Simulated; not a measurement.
Geometry relaxation, with input and output: BHF$_{2}$

- system: BHF$_{2}$
- method: RKS PBE0-D4/def2-TZVP

Figures and captions count atoms from 1; the log counts them from 0 in places.

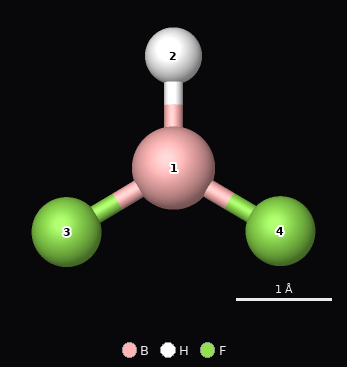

The structure as given in the input (ball-and-stick view, seen on its broad side; atoms are numbered from 1 in the order of the input).

## Input file
```yaml
crystal:
  periodic: [false, false, false]
  atoms:
    - {symbol: B, position_ang: [-0.947638, -1.068936, -1.177439]}
    - {symbol: H, position_ang: [-0.774601, -0.279682, -2.052452]}
    - {symbol: F, position_ang: [-0.098144, -2.050311, -0.974123]}
    - {symbol: F, position_ang: [-2.002978, -0.994527, -0.398473]}
basis:
  gaussian: {orbitals: def2-TZVP}
hamiltonian: {xc: pbe0, dispersion: d4}
relax: {f_tol: 0.005, max_steps: 200}
```

Hardware: 4 threads of Arm Neoverse N1, 23 GiB of memory available, shared host.

Launched with:
```bash
dft run in.yaml --threads 4 --pin off --events-out ev --progress --plain --max-ram 9574MiB
```

## What the program printed
```
Functional definition: PBE0
  name "PBE0"
  cite "Adamo & Barone, J. Chem. Phys. 110, 6158 (1999) doi:10.1063/1.478522"
  cite "Perdew, Burke & Ernzerhof, Phys. Rev. Lett. 77, 3865 (1996) doi:10.1103/PhysRevLett.77.3865"
  parent pbe
  parameter a = 0.25
  parameter kappa = 0.804
  parameter beta = 0.06672455060314922
  exchange = (1 - a)*pbe_x(kappa = kappa, mu = beta*pi^2/3) + a*exact_x
  correlation = pbe_c(beta = beta)
525 factors; their error is unknown
mean field evaluation 1: about -6124.1757 eV, gradient 3.6e1 eV
mean field evaluation 2: about -6122.7429 eV, gradient 4.9e1 eV
mean field evaluation 4: about -6125.8204 eV, gradient 5.0e-1 eV
mean field evaluation 8: about -6125.8435 eV, gradient 2.7e-3 eV
mean field -6125.84353384 eV, -225.1205976226 hartree, gradient 5.3e-6 eV, S^2 0.000000; 0 other end points of the search recorded, 0 dependent functions left out
the calculation of the forces begins
reference -6125.84355763 eV, -225.1205984971 hartree; 12, 12 occupied and 87, 87 virtual orbitals, 525 factors
relax step   1: F+E_penalty+E_count = -6125.86734436 eV  Δ(F+E_penalty+E_count) = +0.000e0 eV  max|allowed force component| = 6.933e-2 eV/Å  Δτ_max = 0.0000 Å  (23 SCF iters, accepted)
these checks for a lower state are left out or cut short: starts, cluster_reference, orbital_swaps, neighbouring_geometries, increment
525 factors; their error is unknown
mean field evaluation 16: about -6125.7920 eV, gradient 6.0e-2 eV
mean field -6125.81468430 eV, -225.1195374216 hartree, gradient 2.0e-5 eV, S^2 0.000000; 0 other end points of the search recorded, 0 dependent functions left out
the calculation of the forces begins
reference -6125.81470810 eV, -225.1195382964 hartree; 12, 12 occupied and 87, 87 virtual orbitals, 525 factors
relax step   2: F+E_penalty+E_count = -6125.83850319 eV  Δ(F+E_penalty+E_count) = +2.884e-2 eV  max|allowed force component| = 6.035e-1 eV/Å  Δτ_max = 0.0534 Å  (26 SCF iters, rejected (line search))
these checks for a lower state are left out or cut short: starts, cluster_reference, orbital_swaps, neighbouring_geometries, increment
525 factors; their error is unknown
mean field -6125.84376072 eV, -225.1206059604 hartree, gradient 1.1e-5 eV, S^2 0.000000; 0 other end points of the search recorded, 0 dependent functions left out
the calculation of the forces begins
reference -6125.84378452 eV, -225.1206068350 hartree; 12, 12 occupied and 87, 87 virtual orbitals, 525 factors
relax step   3: F+E_penalty+E_count = -6125.86757137 eV  Δ(F+E_penalty+E_count) = -2.270e-4 eV  max|allowed force component| = 2.830e-2 eV/Å  Δτ_max = 0.0046 Å  (26 SCF iters, accepted)
these checks for a lower state are left out or cut short: starts, cluster_reference, orbital_swaps, neighbouring_geometries, increment
525 factors; their error is unknown
mean field evaluation 32: about -6125.8438 eV, gradient 1.4e-4 eV
mean field -6125.84376509 eV, -225.1206061209 hartree, gradient 1.7e-5 eV, S^2 0.000000; 0 other end points of the search recorded, 0 dependent functions left out
the calculation of the forces begins
reference -6125.84378889 eV, -225.1206069957 hartree; 12, 12 occupied and 87, 87 virtual orbitals, 525 factors
relax step   4: F+E_penalty+E_count = -6125.86757960 eV  Δ(F+E_penalty+E_count) = -8.237e-6 eV  max|allowed force component| = 1.527e-2 eV/Å  Δτ_max = 0.0005 Å  (19 SCF iters, accepted)
these checks for a lower state are left out or cut short: starts, cluster_reference, orbital_swaps, neighbouring_geometries, increment
525 factors; their error is unknown
mean field -6125.84377650 eV, -225.1206065405 hartree, gradient 6.8e-5 eV, S^2 0.000000; 0 other end points of the search recorded, 0 dependent functions left out
the calculation of the forces begins
reference -6125.84380031 eV, -225.1206074152 hartree; 12, 12 occupied and 87, 87 virtual orbitals, 525 factors
relax step   5: F+E_penalty+E_count = -6125.86758807 eV  Δ(F+E_penalty+E_count) = -8.471e-6 eV  max|allowed force component| = 1.219e-3 eV/Å  Δτ_max = 0.0007 Å  (17 SCF iters, accepted)
```

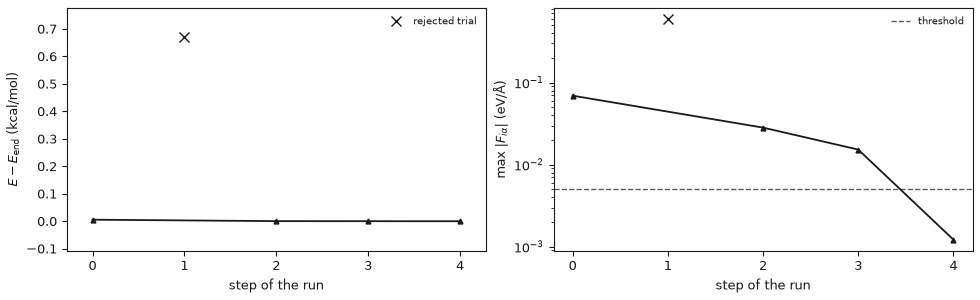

Progress of the relaxation, step by step (the first geometry is step 0 here and step 1 in the log). The atom that moves furthest after the best rigid fit is B1 (0.004 Å). Largest moves by element: B 0.004 Å, H 0.002 Å, F 0.001 Å. The energy falls by 0.01 kcal/mol in 4 geometry steps. The largest force component goes from 0.069 to 0.0012 eV/Å. The line search rejected the trial step at point 1 (counted from 0) and went back. (Atoms are counted from 1 in the order of the input.)

```
525 factors; their error is unknown
mean field -6125.84377650 eV, -225.1206065405 hartree, gradient 6.8e-5 eV, S^2 0.000000; 1 other end points of the search recorded, 0 dependent functions left out
the calculation of the forces begins
reference -6125.84380031 eV, -225.1206074152 hartree; 12, 12 occupied and 87, 87 virtual orbitals, 525 factors
Total energy: -6125.86761187 eV, -225.1214824742 hartree
Atom 0 at    -0.949931    -1.071756    -1.179872 Å, force     0.000264     0.001166    -0.001219 eV/Å
Atom 1 at    -0.773851    -0.278932    -2.051326 Å, force    -0.000025    -0.000108     0.000093 eV/Å
Atom 2 at    -0.097525    -2.049194    -0.973421 Å, force    -0.001069    -0.000002     0.000849 eV/Å
Atom 3 at    -2.002054    -0.993574    -0.397868 Å, force     0.000830    -0.001056     0.000277 eV/Å
Dipole moment:     0.027329     0.123053    -0.135261 e Å
```

## Trajectory as extended XYZ (Å, eV, eV/Å), 5 frames, from step=1 to step=5
```
4
Properties=species:S:1:pos:R:3:forces:R:3 step=1 energy=-6125.86734
B    -0.9476   -1.0689   -1.1774   -0.0454  -0.0693  -0.0236
H    -0.7746   -0.2797   -2.0525    0.0150   0.0187   0.0154
F    -0.0981   -2.0503   -0.9741   -0.0034   0.0356   0.0097
F    -2.0030   -0.9945   -0.3985    0.0338   0.0150  -0.0015
4
Properties=species:S:1:pos:R:3:forces:R:3 step=2 energy=-6125.83850 accepted=F
B    -0.9751   -1.1000   -1.2111    0.4484   0.4798   0.6035
H    -0.7649   -0.2685   -2.0408   -0.1687  -0.2054  -0.1813
F    -0.0893   -2.0403   -0.9631   -0.1923  -0.1081  -0.1953
F    -1.9941   -0.9846   -0.3875   -0.0875  -0.1663  -0.2269
4
Properties=species:S:1:pos:R:3:forces:R:3 step=3 energy=-6125.86757
B    -0.9500   -1.0716   -1.1804   -0.0023  -0.0198   0.0283
H    -0.7738   -0.2787   -2.0514   -0.0006   0.0005  -0.0029
F    -0.0974   -2.0494   -0.9732   -0.0167   0.0197  -0.0072
F    -2.0022   -0.9937   -0.3975    0.0196  -0.0004  -0.0182
4
Properties=species:S:1:pos:R:3:forces:R:3 step=4 energy=-6125.86758
B    -0.9501   -1.0720   -1.1800    0.0053   0.0153  -0.0107
H    -0.7737   -0.2784   -2.0518   -0.0037  -0.0135   0.0127
F    -0.0977   -2.0492   -0.9731    0.0027  -0.0028  -0.0020
F    -2.0019   -0.9938   -0.3977   -0.0043   0.0011   0.0001
4
Properties=species:S:1:pos:R:3:forces:R:3 step=5 energy=-6125.86759
B    -0.9499   -1.0718   -1.1799    0.0003   0.0012  -0.0012
H    -0.7739   -0.2789   -2.0513    0.0000  -0.0001   0.0001
F    -0.0975   -2.0492   -0.9734   -0.0011   0.0000   0.0008
F    -2.0021   -0.9936   -0.3979    0.0008  -0.0011   0.0003
```

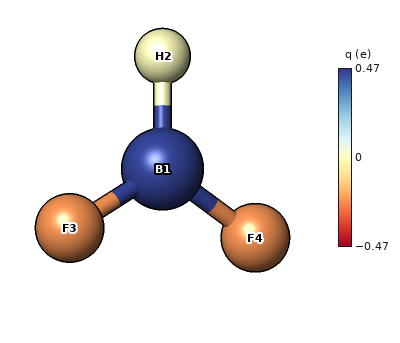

Mulliken charges, as the colour of each atom (ball-and-stick view, seen at a tilt; atoms are numbered from 1 in the order of the input; Mulliken charges depend strongly on the basis). By element: B +0.44, H 0.00 and F −0.22 e.

## Key numbers

| quantity | value |
| --- | --- |
| outcome | converged |
| total energy | −6125.8676 eV |
| mean-field energy | −6125.8438 eV |
| dispersion energy | −0.0238 eV |
| SCF solution under orbital rotations | stable |
| largest force (length of the vector) at the end | 0.002 eV/Å |
| dipole moment | 0.89 D |
| wall time | 4 s (CPU time 14 s) |
| peak memory | 0.41 GiB |
